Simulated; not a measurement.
# SiH3Br (singlet): wave-function methods side by side at distance Br1–H2 along a hydrogen transfer = 2.073 Å, cc-pVDZ

Aim: climb from Hartree-Fock through coupled cluster and multireference methods for SiH3Br (singlet) at one geometry and basis, and see what each rung misses.

Method: cc-pVDZ, core rule «outside noble gas», up to 19 orbitals frozen; program: unnamed code, Gaussian basis.

Plan: UHF; CCSD(T) on RHF; CCSD(T) on UHF; BCCD(T) on RHF; CISD; CCSDT(Q) on RHF; CCSDT(Q) on UHF; CASSCF and MRCISD+Q, 2 electrons in 2 orbitals; CASSCF and NEVPT2, 2 electrons in 2 orbitals; CASSCF and NEVPT2, 14 electrons in 11 orbitals.

6 further runs of the same task are left out: 6 that didn't finish.

### Step 1. The geometry

The geometry derives from fragments relaxed apart (PBE0/def2-TZVP) and kept rigid, so it is no stationary point. A hydrogen atom is moved between rigid fragments. No spin-orbit coupling is included. The filled d shell of Br may be among the frozen orbitals whatever the setting's name suggests; the logs give the count.

5 atoms, charge 0, spin multiplicity 1.

Atoms are counted from 1 here; the program's logs count them from 0.

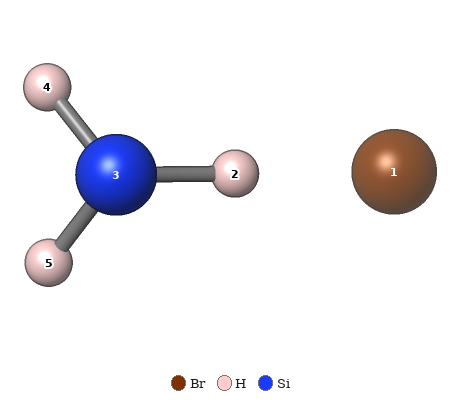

The geometry (bromine brown, hydrogen pink, silicon blue); atoms are numbered from 1 in the order of the file.

In the tables R marks a restricted determinant and U an unrestricted one; 'valence' is the active space of 14 electrons in 11 orbitals; 'pair' is the active space of 2 electrons in 2 orbitals; energies count from the table's Hartree-Fock row.

### Step 2. UHF

in.yaml reads:

```yaml
crystal:
  periodic: [false, false, false]
  atoms:
    - {symbol: Br, position_ang: [-1.012047, 0.015876, 0.000000]}
    - {symbol: H, position_ang: [1.060953, 0.015876, 0.000000]}
    - {symbol: Si, position_ang: [2.609953, 0.015876, 0.000000]}
    - {symbol: H, position_ang: [3.222133, -0.858408, 1.090012]}
    - {symbol: H, position_ang: [3.222133, -0.858408, -1.090012]}
basis:
  gaussian: {orbitals: cc-pVDZ}
magnetization: {spin_polarized: true, initial_magnetization: 0}
hamiltonian: {xc: hf}
output: {orbitals: {seedname: orbitals}}
```

Command:

```
$ dft run in.yaml --threads 1 --pin off --events-out ev --progress --plain --max-ram 2393MiB
```

The log of the run:

```text
Functional definition: HF
  name "HF"
  cite "Fock, Z. Phys. 61, 126 (1930) doi:10.1007/BF01340294"
  parent pbe
  exchange = exact_x
  correlation = 0
627 factors; integrals over basis functions are off by at most 1.7e-3 eV
mean field evaluation 1: about -77902.0371 eV, gradient 1.4e1 eV
mean field evaluation 2: about -77902.0382 eV, gradient 1.4e1 eV
mean field evaluation 4: about -77904.0614 eV, gradient 1.2e0 eV
mean field evaluation 8: about -77904.1054 eV, gradient 8.1e-3 eV
mean field evaluation 16: about -77905.5254 eV, gradient 3.6e-2 eV
mean field evaluation 32: about -77905.5255 eV, gradient 5.7e-6 eV
mean field evaluation 64: about -77905.2731 eV, gradient 6.7e-1 eV
mean field evaluation 96: about -77905.3321 eV, gradient 3.2e0 eV
mean field evaluation 128: about -77904.4549 eV, gradient 3.3e0 eV
mean field evaluation 160: about -77904.1054 eV, gradient 5.2e-4 eV
mean field -77905.52552115 eV, -2862.9752566405 hartree, gradient 1.1e-5 eV, S^2 0.952136; 5 other end points of the search recorded, 0 dependent functions left out
reference -77905.52552115 eV, -2862.9752566405 hartree; 26, 26 occupied and 34, 34 virtual orbitals, 627 factors
Total energy: -77905.52552115 eV, -2862.9752566405 hartree
```

Run time: 4.2 s. Hardware: 1 thread of AMD EPYC 7R43, shared host.

From the report: ⟨S²⟩ of the determinant 0.952 (pure singlet: 0.00). The determinant is far from a pure spin state, so its energy mixes those of several spin states (harmless only where they are near-degenerate, as at dissociation).

The unrestricted solution breaks the spin symmetry, so the restricted determinant is unstable here.

### Step 3. CCSD(T) on RHF

in.yaml: that of step 2 with these lines changed.

```diff
@@ -10,4 +10,3 @@
   gaussian: {orbitals: cc-pVDZ}
-magnetization: {spin_polarized: true, initial_magnetization: 0}
-hamiltonian: {xc: hf}
-output: {orbitals: {seedname: orbitals}}
+magnetization: {spin_polarized: false}
+correlation: {method: ccsd_t, electrons: outside_noble_gas}
```

Launched as before.

The log of the run, cut to the lines that bear on the results:

```text
Functional definition: HF
  name "HF"
  cite "Fock, Z. Phys. 61, 126 (1930) doi:10.1007/BF01340294"
  parent pbe
[...]
627 factors; integrals over basis functions are off by at most 1.7e-3 eV
[...]
mean field -77904.10542286 eV, -2862.9230689907 hartree, gradient 3.0e-6 eV, S^2 0.000000; 0 other end points of the search recorded, 0 dependent functions left out; unrestricted orbitals would lower it
[...]
unrestricted determinant -77905.52552115 eV, -2862.9752566405 hartree, S^2 0.9521
19 core orbitals not correlated: weight in the atoms' cores, before any rotation towards them, 1.000 or more for the frozen orbitals, at most 0.000 for the correlated occupied ones
reference -77904.10542286 eV, -2862.9230689907 hartree; 7, 7 occupied and 34, 34 virtual orbitals, 627 factors
second order -6.49207721 eV of doubles, -0.00000000 eV of singles
cycle   1  -7.12849266 eV  change   -6.4e-1 eV  update   1.5e-1
[...]
cycle  15  -7.68857290 eV  change    1.1e-6 eV  update   1.3e-5
perturbative correction -0.44068440 eV, -0.0161948529 hartree
Total energy: -77912.23468016 eV, -2863.2218136863 hartree
```

Wall time 2.2 s (1 thread of AMD EPYC 7R43, shared host).

From the report: correlation -8.1293 eV; T1 0.054; largest double amplitude 0.33.

### Step 4. CCSD(T) on UHF

in.yaml: that of step 3 with these lines changed.

```diff
@@ -10,3 +10,3 @@
   gaussian: {orbitals: cc-pVDZ}
-magnetization: {spin_polarized: false}
+magnetization: {spin_polarized: true, initial_magnetization: 0}
 correlation: {method: ccsd_t, electrons: outside_noble_gas}
```

The command is unchanged.

The log of the run, cut to the lines that bear on the results:

```text
Functional definition: HF
  name "HF"
  cite "Fock, Z. Phys. 61, 126 (1930) doi:10.1007/BF01340294"
  parent pbe
[...]
627 factors; integrals over basis functions are off by at most 1.7e-3 eV
[...]
mean field -77905.52552115 eV, -2862.9752566405 hartree, gradient 2.1e-6 eV, S^2 0.952136; 14 other end points of the search recorded, 0 dependent functions left out
determinant -77905.52552115 eV, -2862.9752566405 hartree, with singles and doubles -77911.99223285 eV, -2863.2129039121 hartree
determinant -77904.91061160 eV, -2862.9526591314 hartree, with singles and doubles -77911.31181367 eV, -2863.1878989685 hartree
determinant -77904.90482453 eV, -2862.9524464605 hartree, with singles and doubles -77911.30159396 eV, -2863.1875234012 hartree
determinant -77904.10542286 eV, -2862.9230689907 hartree, with singles and doubles -77911.78756371 eV, -2863.2053824598 hartree
19 core orbitals not correlated: weight in the atoms' cores, before any rotation towards them, 1.000 or more for the frozen orbitals, at most 0.000 for the correlated occupied ones
reference -77905.52552115 eV, -2862.9752566405 hartree; 7, 7 occupied and 34, 34 virtual orbitals, 627 factors
second order -5.34188619 eV of doubles, -0.00000000 eV of singles
cycle   1  -6.46755079 eV  change   -8.4e-4 eV  update   4.5e-3
[...]
cycle  15  -6.47729826 eV  change   -6.6e-6 eV  update   1.2e-5
perturbative correction -0.12654186 eV, -0.0046503278 hartree
Total energy: -77912.12936128 eV, -2863.2179432888 hartree
```

It took 20 s on 1 thread of AMD EPYC 7R43, shared host.

From the report: ⟨S²⟩ of the determinant 0.952 (pure singlet: 0.00); correlation -6.6038 eV; T1 0.026; largest double amplitude 0.05. The determinant is far from a pure spin state, so its energy mixes those of several spin states (harmless only where they are near-degenerate, as at dissociation).

### Step 5. BCCD(T) on RHF

in.yaml: that of step 4 with these lines changed.

```diff
@@ -10,3 +10,3 @@
   gaussian: {orbitals: cc-pVDZ}
-magnetization: {spin_polarized: true, initial_magnetization: 0}
-correlation: {method: ccsd_t, electrons: outside_noble_gas}
+magnetization: {spin_polarized: false}
+correlation: {method: bccd_t, electrons: outside_noble_gas}
```

Launched as before.

The log of the run, cut to the lines that bear on the results:

```text
Functional definition: HF
  name "HF"
  cite "Fock, Z. Phys. 61, 126 (1930) doi:10.1007/BF01340294"
  parent pbe
[...]
627 factors; integrals over basis functions are off by at most 1.7e-3 eV
[...]
mean field -77904.10542286 eV, -2862.9230689907 hartree, gradient 3.0e-6 eV, S^2 0.000000; 0 other end points of the search recorded, 0 dependent functions left out; unrestricted orbitals would lower it
[...]
unrestricted determinant -77905.52552115 eV, -2862.9752566405 hartree, S^2 0.9521
19 core orbitals not correlated: weight in the atoms' cores, before any rotation towards them, 1.000 or more for the frozen orbitals, at most 0.000 for the correlated occupied ones
reference -77904.10542286 eV, -2862.9230689907 hartree; 7, 7 occupied and 34, 34 virtual orbitals, 627 factors
second order -6.49207721 eV of doubles, -0.00000000 eV of singles
cycle   1  -7.13779271 eV  change   -6.5e-1 eV  update   1.5e-1
[...]
cycle  16  -7.67805578 eV  change    5.0e-6 eV  update   7.5e-6
perturbative correction -0.39874847 eV, -0.0146537359 hartree
Total energy: -77912.18222710 eV, -2863.2198860720 hartree
```

Run time: 2.2 s. Hardware: 1 thread of AMD EPYC 7R43, shared host.

From the report: correlation -8.0768 eV; largest double amplitude 0.33.

### Step 6. CISD

in.yaml: that of step 5 with these lines changed.

```diff
@@ -10,3 +10,2 @@
   gaussian: {orbitals: cc-pVDZ}
-magnetization: {spin_polarized: false}
-correlation: {method: bccd_t, electrons: outside_noble_gas}
+correlation: {active_space: {ras: {orbitals: [7, 0, 34], electrons: 14, max_holes: 2, max_particles: 2}, fixed_orbitals: true}}
```

Same command.

The log of the run:

```text
Functional definition: HF
  name "HF"
  cite "Fock, Z. Phys. 61, 126 (1930) doi:10.1007/BF01340294"
  parent pbe
  exchange = exact_x
  correlation = 0
627 factors; integrals over basis functions are off by at most 1.7e-3 eV
mean field evaluation 1: about -77902.0371 eV, gradient 2.0e1 eV
mean field evaluation 2: about -77902.0382 eV, gradient 2.0e1 eV
mean field evaluation 4: about -77904.0614 eV, gradient 1.8e0 eV
mean field evaluation 8: about -77904.1051 eV, gradient 1.4e-1 eV
mean field -77904.10542286 eV, -2862.9230689907 hartree, gradient 3.0e-6 eV, S^2 0.000000; 0 other end points of the search recorded, 0 dependent functions left out
reference -77904.10542286 eV, -2862.9230689907 hartree; 26, 26 occupied and 34, 34 virtual orbitals, 627 factors
state -77910.85183704 eV, -2863.1709951390 hartree
Total energy: -77910.85183704 eV, -2863.1709951390 hartree
```

Run time: 1.6 s. Hardware: 1 thread of AMD EPYC 7R43, shared host.

From the report: 40,855 determinants.

### Step 7. CCSDT(Q) on RHF

in.yaml: that of step 6 with these lines changed.

```diff
@@ -10,2 +10,3 @@
   gaussian: {orbitals: cc-pVDZ}
-correlation: {active_space: {ras: {orbitals: [7, 0, 34], electrons: 14, max_holes: 2, max_particles: 2}, fixed_orbitals: true}}
+magnetization: {spin_polarized: false}
+correlation: {method: ccsdt_q, electrons: outside_noble_gas}
```

The command is unchanged.

The log of the run, cut to the lines that bear on the results:

```text
Functional definition: HF
  name "HF"
  cite "Fock, Z. Phys. 61, 126 (1930) doi:10.1007/BF01340294"
  parent pbe
[...]
1135 factors; integrals over basis functions are off by at most 2.2e-7 eV
[...]
mean field -77904.10547382 eV, -2862.9230708638 hartree, gradient 3.2e-6 eV, S^2 0.000000; 0 other end points of the search recorded, 0 dependent functions left out; unrestricted orbitals would lower it
[...]
unrestricted determinant -77905.52558867 eV, -2862.9752591218 hartree, S^2 0.9521
19 core orbitals not correlated: weight in the atoms' cores, before any rotation towards them, 1.000 or more for the frozen orbitals, at most 0.000 for the correlated occupied ones
reference -77904.10547382 eV, -2862.9230708638 hartree; 7, 7 occupied and 34, 34 virtual orbitals, 1135 factors
second order -6.49212601 eV of doubles, -0.00000000 eV of singles
cycle   1  -7.12849368 eV  change   -6.4e-1 eV  update   1.6e-1
[...]
cycle  25  -8.14594778 eV  change   -1.5e-7 eV  update   1.0e-6
perturbative correction -0.05607209 eV, -0.0020606114 hartree
Total energy: -77912.30749370 eV, -2863.2244895347 hartree
```

Run time: 15 s. Hardware: 1 thread of AMD EPYC 7R43, shared host; peak memory 0.29 GiB.

From the report: correlation -8.2020 eV; T1 0.066; largest double amplitude 0.49.

(Continued in part 2 of 2.)
